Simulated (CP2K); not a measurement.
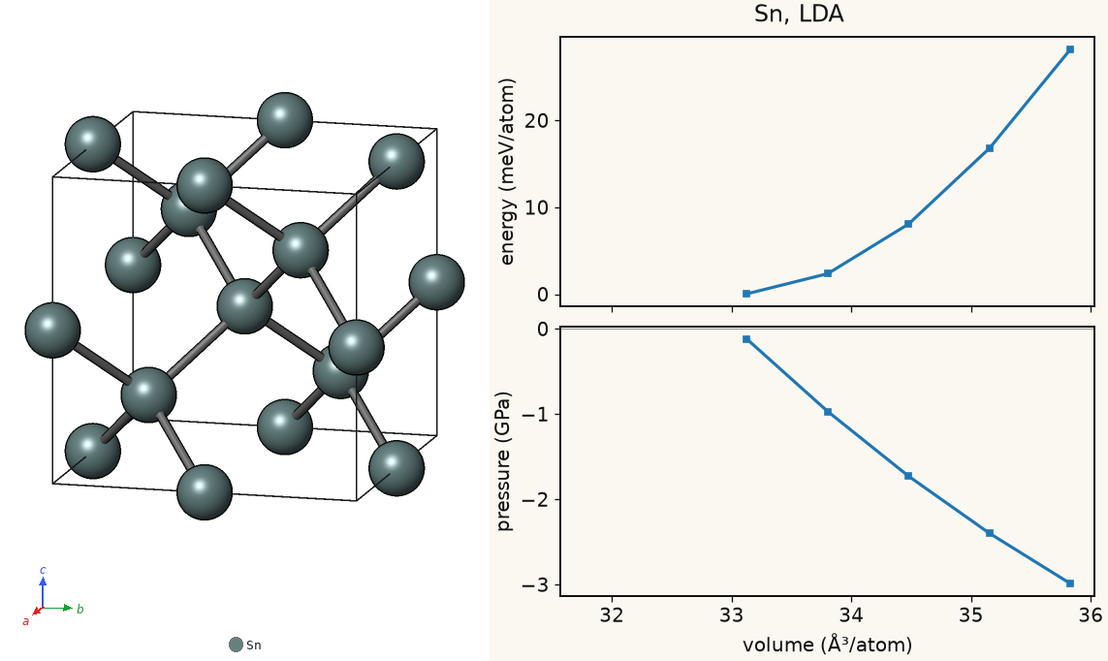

The picture above shows the energy and pressure against volume for Sn, space group Fd-3m (No. 227). The conventional cell is drawn beside the plot.

Cell as given: a = 4.573 Å, b = 4.573 Å, c = 4.573 Å, α = 60.00°, β = 60.00°, γ = 60.00°; 2 atoms.

Computed with CP2K 2026.2: DFT in Gaussian orbitals with a plane-wave density, no spin polarisation; energies at scaled volumes of the given cell, shape and fractions fixed, counted from the fit's minimum, third-order Birch-Murnaghan fit. Level: LDA.

- k mesh: 7×7×7
- occupations: Fermi–Dirac
- smearing width: 0.05 eV
- potentials: GTH PADE with UZH TZVP basis
- density cutoff: 6123 eV
- program settings: ngrids 4, basis sets Sn TZVP-MOLOPT-PBE-GTH-q4, cutoff ry 450 Ry, rel cutoff ry 60 Ry

The points at volume 31.77 Å³/atom and 32.45 Å³/atom are left out of the plot. What values does the calculation give there?

```csv
volume (Å³/atom),energy (meV/atom),pressure (GPa)
31.77,7.28,1.91
32.45,1.51,0.84
```

Time and hardware: the LDA equation of state behind this (2 atoms in its input) needed 79 s of wall time on one thread of Arm Neoverse V2. The host was shared, so the time is rough.
